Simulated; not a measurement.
# Molecular dynamics, with input and output: C₄H₂F₂Zr (part 1 of 2)

The run: molecular dynamics of C₄H₂F₂Zr, SMILES C#[C][Zr]([F])([F])[C]#C. Method and program: UKS r2SCAN-rvv10/def2-SVP.

The geometry comes from this level: PBE0-D4/def2-TZVP. Figures and captions count atoms from 1; the log counts them from 0 in places.

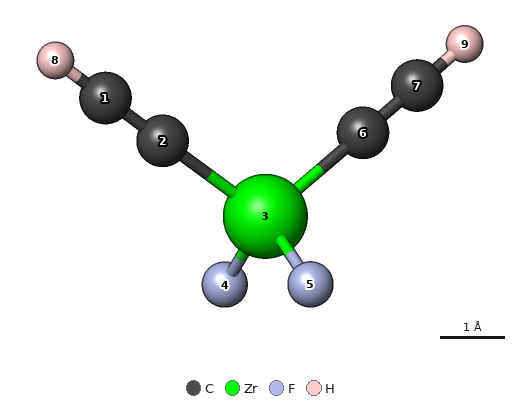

Figure 1. The starting structure (ball-and-stick view, seen at a tilt; atoms are numbered from 1 in the order of the input). Sticks mark near contacts.

The input
```yaml
crystal:
  periodic: [false, false, false]
  atoms:
    - {symbol: C, position_ang: [1.158323, -2.529046, 0.827572]}
    - {symbol: C, position_ang: [0.831202, -1.567878, 0.159647]}
    - {symbol: Zr, position_ang: [0.236338, 0.158888, -1.019154]}
    - {symbol: F, position_ang: [-0.820717, -0.409545, -2.475146]}
    - {symbol: F, position_ang: [1.776215, 1.051655, -1.645369]}
    - {symbol: C, position_ang: [-0.922034, 1.507051, 0.232167]}
    - {symbol: C, position_ang: [-1.568380, 2.253460, 0.940750]}
    - {symbol: H, position_ang: [1.445044, -3.372822, 1.415334]}
    - {symbol: H, position_ang: [-2.135992, 2.908256, 1.564199]}
basis:
  gaussian: {orbitals: def2-SVP}
magnetization: {spin_polarized: true, initial_magnetization: 0}
hamiltonian: {xc: {name: r2SCAN}, dispersion: rvv10}
md: {timestep: 2 fs, n_steps: 20, ensemble: nvt_nose_hoover, temperature: 1000, initial_velocities: maxwell_boltzmann, seed: 261}
```

Run on 4 threads of Arm Neoverse V2, 23 GiB of memory available, shared host.

Run as:
```bash
dft run in.yaml --threads 4 --pin off --events-out ev --progress --plain --max-ram 11315MiB
```

Output
```
Functional definition: r2SCAN+rVV10
  name "r2SCAN+rVV10"
  cite "Furness, Kaplan, Ning, Perdew & Sun, J. Phys. Chem. Lett. 11, 8208 (2020) doi:10.1021/acs.jpclett.0c02405"
  cite "Furness, Kaplan, Ning, Perdew & Sun, J. Phys. Chem. Lett. 11, 9248 (2020) doi:10.1021/acs.jpclett.0c03077"
  cite "Vydrov & Van Voorhis, J. Chem. Phys. 133, 244103 (2010) doi:10.1063/1.3521275"
  cite "Sabatini, Gorni & de Gironcoli, Phys. Rev. B 87, 041108(R) (2013) doi:10.1103/PhysRevB.87.041108"
  cite "Ning et al., Phys. Rev. B 106, 075422 (2022) doi:10.1103/PhysRevB.106.075422"
  parent "r2scan"
  parameter k0 = 0.174
  parameter k1 = 0.065
  parameter a1 = 4.9479
  exchange = r2scan_x(k0 = k0, k1 = k1, a1 = a1)
  correlation = r2scan_c + rvv10(11.95, 0.0093)
1322 factors; their error is unknown
mean field evaluation 1: about -10869.0633 eV, gradient 5.2e1 eV
mean field evaluation 2: about -10761.8179 eV, gradient 1.6e2 eV
mean field evaluation 4: about -10877.4812 eV, gradient 2.9e1 eV
mean field evaluation 8: about -10882.0419 eV, gradient 4.1e-2 eV
mean field evaluation 16: about -10882.0075 eV, gradient 4.4e-5 eV
mean field -10882.00749255 eV, -399.9063992616 hartree, gradient 4.4e-5 eV, S^2 0.000000; 0 other end points of the search recorded, 0 dependent functions left out
the calculation of the forces begins
reference -10882.00753911 eV, -399.9064009728 hartree; 28, 28 occupied and 97, 97 virtual orbitals, 1322 factors
md step     0: t =     0.00 fs  T =  1000.0 K  F+E_penalty+E_count = -10882.00749255 eV  E_kin = 0.904820 eV  conserved = -10881.10267256 eV  (37 SCF iters)
these checks for a lower state are left out or cut short: starts, cluster_reference, orbital_swaps, neighbouring_geometries, increment
1322 factors; their error is unknown
mean field -10881.66767561 eV, -399.8939112195 hartree, gradient 1.5e-5 eV, S^2 0.000000; 0 other end points of the search recorded, 0 dependent functions left out
[... from here on the field's lines of each further geometry are left out, up to the last ...]
md step     1: t =     2.00 fs  T =   730.7 K  F+E_penalty+E_count = -10881.66767561 eV  E_kin = 0.661150 eV  conserved = -10881.00654334 eV  (42 SCF iters)
md step     2: t =     4.00 fs  T =   668.9 K  F+E_penalty+E_count = -10881.63508783 eV  E_kin = 0.605244 eV  conserved = -10881.03000028 eV  (44 SCF iters)
md step     3: t =     6.00 fs  T =   668.6 K  F+E_penalty+E_count = -10881.64891132 eV  E_kin = 0.604929 eV  conserved = -10881.04443001 eV  (45 SCF iters)
md step     4: t =     8.00 fs  T =   658.6 K  F+E_penalty+E_count = -10881.65845783 eV  E_kin = 0.595901 eV  conserved = -10881.06345261 eV  (46 SCF iters)
md step     5: t =    10.00 fs  T =   581.3 K  F+E_penalty+E_count = -10881.57189973 eV  E_kin = 0.525935 eV  conserved = -10881.04743518 eV  (45 SCF iters)
md step     6: t =    12.00 fs  T =   395.7 K  F+E_penalty+E_count = -10881.36335409 eV  E_kin = 0.358066 eV  conserved = -10881.00735842 eV  (45 SCF iters)
md step     7: t =    14.00 fs  T =   590.5 K  F+E_penalty+E_count = -10881.59483090 eV  E_kin = 0.534253 eV  conserved = -10881.06347182 eV  (44 SCF iters)
md step     8: t =    16.00 fs  T =   585.1 K  F+E_penalty+E_count = -10881.53695668 eV  E_kin = 0.529427 eV  conserved = -10881.01158243 eV  (42 SCF iters)
md step     9: t =    18.00 fs  T =   605.7 K  F+E_penalty+E_count = -10881.63917984 eV  E_kin = 0.548045 eV  conserved = -10881.09654402 eV  (42 SCF iters)
md step    10: t =    20.00 fs  T =   482.7 K  F+E_penalty+E_count = -10881.46280089 eV  E_kin = 0.436736 eV  conserved = -10881.03287485 eV  (45 SCF iters)
md step    11: t =    22.00 fs  T =   608.2 K  F+E_penalty+E_count = -10881.61466782 eV  E_kin = 0.550346 eV  conserved = -10881.07274439 eV  (42 SCF iters)
md step    12: t =    24.00 fs  T =   616.1 K  F+E_penalty+E_count = -10881.61801192 eV  E_kin = 0.557420 eV  conserved = -10881.07100733 eV  (45 SCF iters)
md step    13: t =    26.00 fs  T =   537.8 K  F+E_penalty+E_count = -10881.53678925 eV  E_kin = 0.486650 eV  conserved = -10881.06260286 eV  (46 SCF iters)
md step    14: t =    28.00 fs  T =   478.0 K  F+E_penalty+E_count = -10881.48044510 eV  E_kin = 0.432496 eV  conserved = -10881.06239423 eV  (45 SCF iters)
md step    15: t =    30.00 fs  T =   414.3 K  F+E_penalty+E_count = -10881.39621555 eV  E_kin = 0.374904 eV  conserved = -10881.03767520 eV  (44 SCF iters)
md step    16: t =    32.00 fs  T =   558.7 K  F+E_penalty+E_count = -10881.58190380 eV  E_kin = 0.505507 eV  conserved = -10881.09507222 eV  (41 SCF iters)
md step    17: t =    34.00 fs  T =   374.9 K  F+E_penalty+E_count = -10881.33379149 eV  E_kin = 0.339190 eV  conserved = -10881.01565589 eV  (44 SCF iters)
md step    18: t =    36.00 fs  T =   399.6 K  F+E_penalty+E_count = -10881.43385366 eV  E_kin = 0.361590 eV  conserved = -10881.09548028 eV  (44 SCF iters)
md step    19: t =    38.00 fs  T =   404.7 K  F+E_penalty+E_count = -10881.39965164 eV  E_kin = 0.366208 eV  conserved = -10881.05909628 eV  (45 SCF iters)
the calculation of the forces begins
reference -10881.51416400 eV, -399.8882697717 hartree; 28, 28 occupied and 97, 97 virtual orbitals, 1322 factors
1322 factors; their error is unknown
mean field evaluation 192: about -10881.5141 eV, gradient 7.7e-2 eV
mean field -10881.51411728 eV, -399.8882680548 hartree, gradient 9.4e-6 eV, S^2 0.000000; 1 other end points of the search recorded, 0 dependent functions left out
the calculation of the forces begins
reference -10881.51416400 eV, -399.8882697717 hartree; 28, 28 occupied and 97, 97 virtual orbitals, 1322 factors
md step    20: t =    40.00 fs  T =   517.6 K  F+E_penalty+E_count = -10881.51411728 eV  E_kin = 0.468364 eV  conserved = -10881.07441836 eV  (45 SCF iters)
```

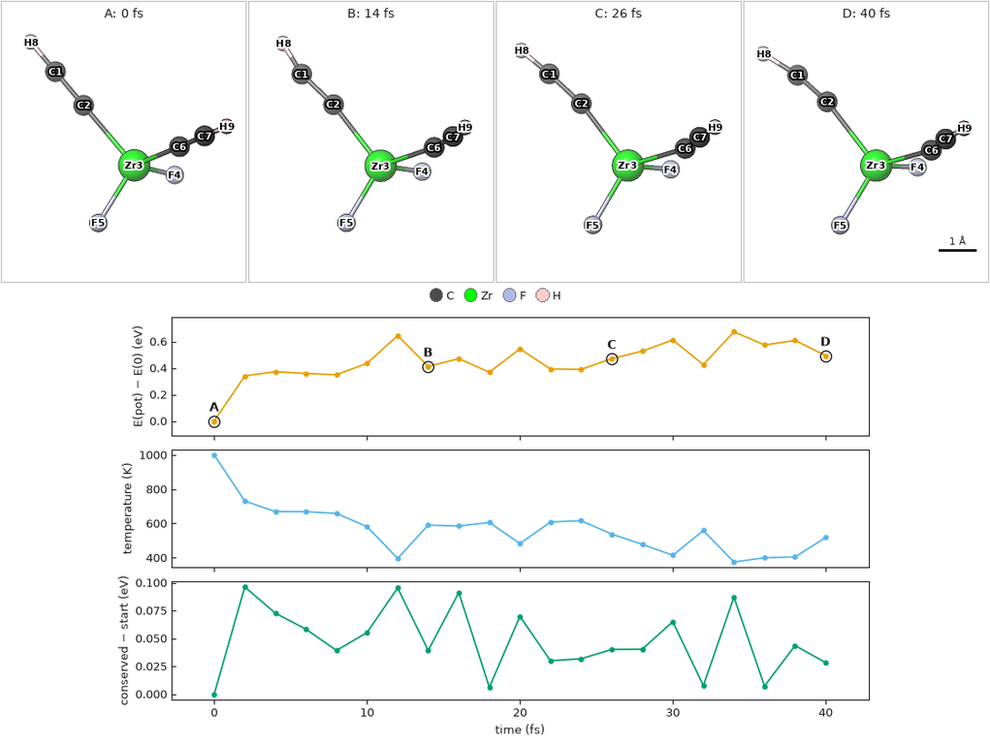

Figure 2. Frames of the molecular dynamics (ball-and-stick, seen at a tilt) above the curves, on which the letters mark them. The trajectory kept here has 21 frames over 40 fs. The temperature starts at 1000 K, ranges from 375 to 1000 K and averages 490 K over the second half. The potential energy ends 0.493 eV above its first value. The conserved quantity stays within 0.096 eV. After an unweighted best fit of the last frame on the first, the root-mean-square displacement is 0.26 Å.

```
Total energy: -10881.51416400 eV, -399.8882697717 hartree
Atom 0 at     1.160277    -2.735976     0.550790 Å, force     0.708564     1.271310     0.480686 eV/Å
Atom 1 at     0.769148    -1.556352     0.293865 Å, force     0.669551    -2.214961     0.039890 eV/Å
Atom 2 at     0.260528     0.183126    -0.989472 Å, force     0.224759    -0.511979    -0.745035 eV/Å
Atom 3 at    -0.911188    -0.557865    -2.318255 Å, force     0.748025     0.316074     0.345750 eV/Å
Atom 4 at     1.837178     1.156626    -1.608200 Å, force    -0.989011    -0.651734     0.336745 eV/Å
Atom 5 at    -1.125484     1.519484    -0.046439 Å, force    -0.694987     2.436618     2.909733 eV/Å
Atom 6 at    -1.482769     2.334385     0.867114 Å, force     0.335410    -1.807300    -2.164400 eV/Å
Atom 7 at     1.751820    -3.639160     0.944914 Å, force    -1.389170     1.518553    -0.847022 eV/Å
Atom 8 at    -1.955516     3.014080     1.586794 Å, force     0.386858    -0.356581    -0.356346 eV/Å
Dipole moment:     0.091341     0.014829     0.380186 e Å
```

Trajectory as extended XYZ (Å, eV, eV/Å), 21 frames, from step=0 to step=20
```
9
Properties=species:S:1:pos:R:3:forces:R:3 step=0 time_fs=0.0 energy=-10882.00749 temperature=1000.0
C     1.1583   -2.5290    0.8276    0.3334  -0.9743   0.6715
C     0.8312   -1.5679    0.1596   -0.4093   1.2064  -0.8423
Zr    0.2363    0.1589   -1.0192   -0.0431  -0.0289   0.1857
F    -0.8207   -0.4095   -2.4751   -0.1531  -0.0824  -0.2072
F     1.7762    1.0517   -1.6454    0.2215   0.1283  -0.0875
C    -0.9220    1.5071    0.2322    0.8118  -0.9356  -0.8932
C    -1.5684    2.2535    0.9407   -0.6543   0.7583   0.7126
H     1.4450   -3.3728    1.4153    0.1064  -0.3162   0.2236
H    -2.1360    2.9083    1.5642   -0.2132   0.2444   0.2369
9
Properties=species:S:1:pos:R:3:forces:R:3 step=1 time_fs=2.0 energy=-10881.66768 temperature=730.7
C     1.1607   -2.5089    0.8019    2.3228  -7.7403   4.8932
C     0.8238   -1.5792    0.1720   -1.8420   5.4857  -3.6516
Zr    0.2419    0.1571   -1.0207   -0.1093  -0.2767   0.5752
F    -0.8220   -0.4123   -2.4563   -0.3164  -0.1967  -0.4952
F     1.7698    1.0528   -1.6392    0.5212   0.2934  -0.2194
C    -0.9325    1.4984    0.2027   -1.4133   1.6752   1.6143
C    -1.5824    2.2742    0.9529    1.1046  -1.1478  -1.0842
H     1.4128   -3.4789    1.3873   -0.4669   2.2633  -1.2660
H    -2.1059    2.9569    1.6272    0.1993  -0.3562  -0.3665
9
Properties=species:S:1:pos:R:3:forces:R:3 step=2 time_fs=4.0 energy=-10881.63509 temperature=668.9
C     1.1704   -2.5136    0.7920    1.5857  -6.1973   3.5293
C     0.8104   -1.5728    0.1727   -1.4149   4.4005  -2.7684
Zr    0.2474    0.1552   -1.0220   -0.3111  -0.1928   0.8315
F    -0.8240   -0.4154   -2.4385   -0.4728  -0.3106  -0.7637
F     1.7644    1.0546   -1.6335    0.8062   0.4488  -0.3414
C    -0.9476    1.4951    0.1784   -2.4940   3.0597   3.0146
C    -1.5929    2.2912    0.9615    2.0638  -2.1934  -2.0963
H     1.3628   -3.4983    1.3108   -0.0931   1.6561  -0.6916
H    -2.0683    2.9919    1.6762    0.3303  -0.6708  -0.7141
9
Properties=species:S:1:pos:R:3:forces:R:3 step=3 time_fs=6.0 energy=-10881.64891 temperature=668.6
C     1.1853   -2.5382    0.7935   -1.0169   2.5940  -1.6536
C     0.7926   -1.5523    0.1644    0.4977  -0.4161   0.4701
Zr    0.2527    0.1532   -1.0230   -0.6754   0.2701   0.9815
F    -0.8269   -0.4192   -2.4222   -0.5978  -0.4119  -0.9795
F     1.7606    1.0573   -1.6284    1.0364   0.5702  -0.4381
C    -0.9707    1.5017    0.1638   -2.3964   3.0564   3.0950
C    -1.5968    2.3012    0.9634    2.3242  -2.5132  -2.4341
H     1.3091   -3.4543    1.2079    0.7200  -2.6814   1.4964
H    -2.0179    3.0012    1.6978    0.1081  -0.4681  -0.5378
9
Properties=species:S:1:pos:R:3:forces:R:3 step=4 time_fs=8.0 energy=-10881.65846 temperature=658.6
C     1.1970   -2.5545    0.7896   -1.9224   4.3536  -2.8057
C     0.7763   -1.5331    0.1577    1.6797  -3.2993   2.2953
Zr    0.2578    0.1513   -1.0235   -1.1084   0.8571   1.1283
F    -0.8310   -0.4238   -2.4079   -0.6663  -0.4822  -1.1127
F     1.7589    1.0611   -1.6243    1.1761   0.6376  -0.4972
C    -1.0014    1.5181    0.1591   -1.2133   1.6585   1.7797
C    -1.5932    2.3031    0.9574    1.7278  -1.8241  -1.7766
H     1.2830   -3.5129    1.1622    0.5558  -1.9016   1.0541
H    -1.9635    2.9926    1.6989   -0.2291   0.0005  -0.0653
9
Properties=species:S:1:pos:R:3:forces:R:3 step=5 time_fs=10.0 energy=-10881.57190 temperature=581.3
C     1.2024   -2.5568    0.7767   -1.6880   0.5121  -1.3655
C     0.7654   -1.5246    0.1583    1.8835  -3.7693   2.5194
Zr    0.2624    0.1498   -1.0236   -1.4830   1.2949   1.3029
F    -0.8364   -0.4294   -2.3959   -0.6629  -0.5076  -1.1485
F     1.7597    1.0663   -1.6212    1.2052   0.6417  -0.5129
C    -1.0361    1.5398    0.1602    0.8739  -1.0526  -0.9238
C    -1.5840    2.2992    0.9458    0.0641   0.4376   0.5355
H     1.2782   -3.6444    1.1568    0.1701   2.2671  -0.5178
H    -1.9177    2.9840    1.6974   -0.3628   0.1760   0.1108
```
